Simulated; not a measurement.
GaSb: single-point calculation

- system: GaSb (Immm, 2 atoms in the cell)
- method: DFT PBE, scalar-relativistic, plane waves, PAW, PAW set soft_1, no spin polarisation

The structure derives from a Materials Project entry. Figures and captions count atoms from 1; the log counts them from 0 in places.

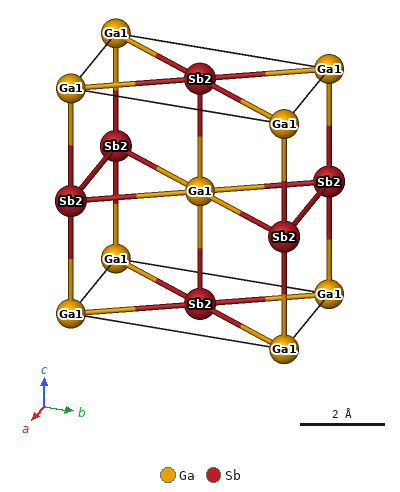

Figure 1. The input geometry (ball-and-stick view of the cell 2 times as large as that of the calculation, set on its symmetry axes, seen at an oblique angle; atoms are numbered from 1 in the order of the input). An atom can appear more than once, as a periodic image.

Input
```yaml
crystal:
  lattice:
    - [-1.5488748504, 2.7115614866, 3.0127127344]
    - [1.5488748504, -2.7115614866, 3.0127127344]
    - [1.5488748504, 2.7115614866, -3.0127127344]
  atoms:
    - { symbol: Ga, position: [0.0, 0.0, 0.0] }
    - { symbol: Sb, position: [0.5, 0.5, 0.0] }
basis:
  ecutwfc: 420
kpoints:
  mp_grid: { grid: [18, 18, 18] }
hamiltonian:
  xc: pbe
  pseudopotentials: { kind: paw, paw: { folder: soft_1 } }
scf:
  occupations: { method: gaussian, width: 0.15 }
output:
  forces: true
  stress: true
  eigenvalues: true
  write_density: true
  write_potential: true
  elf: true
  volumetric_format: npy
```

Launch command:
```bash
dft run input.yaml --threads 2 --pin off --max-ram 4096MiB --backend cpu --events-out ev --progress --plain --runs-dir out
```

Output
```
Engine: dft, x86_64-unknown-linux-gnu
Pseudopotentials: kind: paw
Pseudopotential: Ga, paw, valence charge 13, recommended cutoff 420 eV (normal), [file]
Pseudopotential: Sb, paw, valence charge 15, recommended cutoff 420 eV (normal), [file]
Functional definition: PBE
  parameter kappa = 0.804
  parameter beta = 0.06672455060314922
  exchange = pbe_x(kappa = kappa, mu = beta*pi^2/3)
  correlation = pbe_c(beta = beta)
Crystal: 2 atoms, lattice volume = 50.612 Å³
Basis set: ecut = 420 eV, 1011 PW (Γ), exchange–correlation on 60×60×60 points (8 copies of the dense FFT grid, shifted against one another)
Bands: 18, of which v1, the nominal top of the filled ones, is band 14 counted from 1 (13 counted from 0)
Symmetry: 8 space group operations
Space group: Immm (ITA 71), of the structure as read, at distance tolerance 3.7e-5 Å
k-points: 865 of 5832
Non-local potential: Ga, projectors of the file, l = 0: 2, l = 1: 2, l = 2: 3, l = 3: 1
Non-local potential: Sb, projectors of the file, l = 0: 2, l = 1: 2, l = 2: 2, l = 3: 1
PAW form: soft (Blöchl's): semilocal exchange-correlation on the pseudo side does not see the compensation charge
PAW one-centre angular grid: Ga, 590 points (default); XC on 64 Gauss nodes
PAW one-centre angular grid: Sb, 590 points (default); XC on 64 Gauss nodes
Initial density: superposition of atomic densities (chi_scale 0.1, normalization cell, long waves kept (reshape's long-wave potential 0.00 eV rms))
Initial wavefunctions: pseudopotential atomic-orbital guess
Functional: x = pbe(κ = 0.804, μ = 0.2195149727645171), c = pbe(β = 0.06672455060314922)
SCF iter   1: F=—  HF=-10267.562680 eV  |F-HF|=—  |Δ(HF+E_count)|=         —  Δρ=2.21e-2  dr2=2.65e-1  ethr=3.10e-3  ⟨swp⟩=5.6  Hψ=76673  notcnv=0
preconditioner: auto → Kerker (q_TF=auto, 2.472 Å⁻¹)  [metal: Δε(μ)=0.002 eV  Ē_g=14.383 eV  σ=0.150 eV  W_gap=0.01  n_scr=16 (ndim 8)  ℏωp=22.1 eV  f_vac=0.000  D(μ)=0.95/eV (n_scr^D=4)]
SCF iter   2: F=—  HF=-10267.513103 eV  |F-HF|=—  |Δ(HF+E_count)|=   4.96e-2  Δρ=1.26e-2  dr2=9.36e-2  ethr=9.46e-4  ⟨swp⟩=1.9  Hψ=23843  notcnv=0  defer=18
SCF iter   3: F=—  HF=-10267.490592 eV  |F-HF|=—  |Δ(HF+E_count)|=   2.25e-2  Δρ=2.81e-3  dr2=3.80e-3  ethr=3.34e-4  ⟨swp⟩=3.0  Hψ=30439  notcnv=0  defer=19
SCF iter   4: F=—  HF=-10267.488022 eV  |F-HF|=—  |Δ(HF+E_count)|=   2.57e-3  Δρ=1.17e-3  dr2=4.76e-4  ethr=1.36e-5  ⟨swp⟩=2.0  Hψ=23267  notcnv=0  defer=19
SCF iter   5: F=—  HF=-10267.488116 eV  |F-HF|=—  |Δ(HF+E_count)|=   9.47e-5  Δρ=3.90e-4  dr2=6.38e-5  ethr=1.70e-6  ⟨swp⟩=2.2  Hψ=22337  notcnv=0  defer=19
SCF iter   6: F=—  HF=-10267.488118 eV  |F-HF|=—  |Δ(HF+E_count)|=   1.79e-6  Δρ=8.51e-5  dr2=3.75e-6  ethr=2.28e-7  ⟨swp⟩=2.2  Hψ=20162  notcnv=0  defer=59
SCF iter   7: F=—  HF=-10267.488120 eV  |F-HF|=—  |Δ(HF+E_count)|=   1.84e-6  Δρ=2.70e-5  dr2=3.59e-7  ethr=1.34e-8  ⟨swp⟩=2.0  Hψ=27652  notcnv=0  defer=61
SCF iter   8: F=-10267.488120 eV  HF=-10267.488120 eV  |F-HF|=1.81e-8  |Δ(HF+E_count)|=   1.39e-8  Δρ=6.87e-6  dr2=3.82e-8  ethr=3.57e-10  ⟨swp⟩=11.1  Hψ=122278  notcnv=0
SCF 1 converged in 8 iterations: F = -10267.488120 eV  dr2 = 3.82e-8
  greatest PAW one-centre occupation: 0.996 electrons in one spin orbital (limit 2), on the Sb atom at site 1 (counted from 0), in its partial waves of l = 2
SCF converged after 8 iterations
Free energy (F): -10267.488120 eV
Harris-Foulkes:  -10267.488120 eV  (|F-HF|=1.81e-8)
Internal energy: -10267.478111 eV  (E = F + TS)
E sigma→0 (E₀):  -10267.483115 eV
Entropy (-TS):   -0.010009 eV (-5.005 meV/atom)
Fermi energy:    9.388522 eV
--- Per-component energies (eV) ---
  E_band       = -211.520762
  E_kinetic    = 271.732852
  E_local      = -2892.407788  (includes V_loc(G=0)·N_el)
  E_nonlocal   = 291.988644
  E_hartree    = 1507.367601
  E_xc         = -161.737088
  E_vxc        = -145.920212  (∫ρ·V_xc dr)
  E_paw        = -6528.358703  (= ΣΔE_a)
  E_vpaw       = -751.639667  (= ΣTr[D̂ρ^β])
  E_aug_tail   = -0.000056  (compensation charges beyond the density's cutoff)
  E_ewald      = -2756.063573
  E_smearing   = -0.010009  (= −TS)
  E_closure    = 0.000000  (closes the sum)
  Σ components = -10267.488120   (vs F -10267.488120, Δ=0.00e0)
--- Forces (eV/Å), atoms counted from 1 ---
  atom   1  Ga     0.00000000     0.00000000    -0.00000000
  atom   2  Sb     0.00000000     0.00000000    -0.00000000
  max |Σ_I F_I| component: 6.09e-29 eV/Å
--- Stress (GPa, compression-positive) ---
        0.359382       0.000000       0.000000
        0.000000      -2.013990      -0.000000
        0.000000      -0.000000      -4.622967
  P = ⅓ Tr σ = -2.0925 GPa (-20.925 kbar)
--- Band table (eV; the first three rows and the last of 865) ---
  k-point 0: bands = ["-19.6350", "-19.5173", "-19.4941", "-19.4902", "-19.4881", "-5.4844", "-5.3860", "-5.3854", "-5.3686", "-5.3393", "-2.2463", "5.7812", "7.0840", "7.8694", "12.7808", "14.5963", "14.8267", "16.9420"]
  k-point 1: bands = ["-19.6300", "-19.5189", "-19.4956", "-19.4899", "-19.4880", "-5.4795", "-5.3859", "-5.3849", "-5.3710", "-5.3412", "-2.1847", "5.6241", "7.3687", "7.8547", "12.9003", "14.2857", "14.6648", "16.5461"]
  k-point 2: bands = ["-19.6157", "-19.5234", "-19.5000", "-19.4891", "-19.4875", "-5.4657", "-5.3859", "-5.3833", "-5.3777", "-5.3467", "-2.0000", "5.3606", "7.8200", "8.0095", "13.0897", "13.2422", "14.8693", "15.3578"]
  k-point 864: bands = ["-19.6347", "-19.5160", "-19.4924", "-19.4921", "-19.4817", "-5.4809", "-5.4431", "-5.3657", "-5.3631", "-5.3356", "-0.2241", "3.5508", "4.5965", "4.8369", "13.1072", "16.9951", "17.8262", "19.1800"]
```

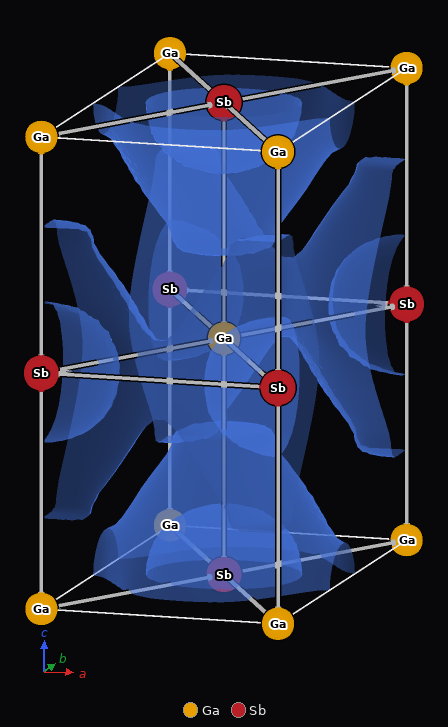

Figure 2. Isosurface of the ELF at 0.4 (blue), seen slightly off an axis. Core shells and regions of very low density are left out. Sticks mark near contacts. The outline is the cell set on symmetry axes. The ELF exceeds this value in channels that run through the cell in one direction, counted in one cell of 4 atoms. Along the contacts the grid gives the following. Ga–Sb (3.01 Å): the ELF peaks at about 0.60 between the atoms. Core electrons are frozen (PAW), so the fields are smoothed inside the atomic spheres.

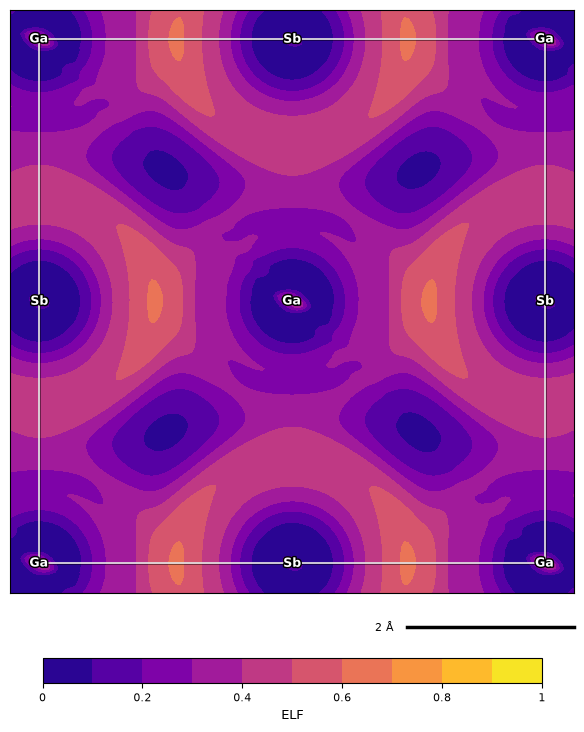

Figure 3. Electron localisation function on the (11̄0) plane of the conventional cell. The section cuts through Ga and Sb sites. Ga–Sb (3.01 Å): the ELF peaks at about 0.60 between the atoms. The strong features right at Ga lie inside the PAW spheres (semicore, d or f shells) and say nothing about bonding.

Key numbers

- outcome: converged
- space group (tolerance 0.01 Å): Immm (71)
- electrons treated: 28
- free energy: −10267.4881 eV
- Fermi energy: 9.389 eV
- gap on the k-point mesh: none (metallic)
- pressure: −2.09 GPa
- largest force (length of the vector): under 0.001 eV/Å
- hardware: 2 threads of Intel Xeon (Sapphire Rapids), 32 GiB of memory available, shared host
- wall time: 22 s (CPU time 42 s)
- peak memory: 0.89 GiB
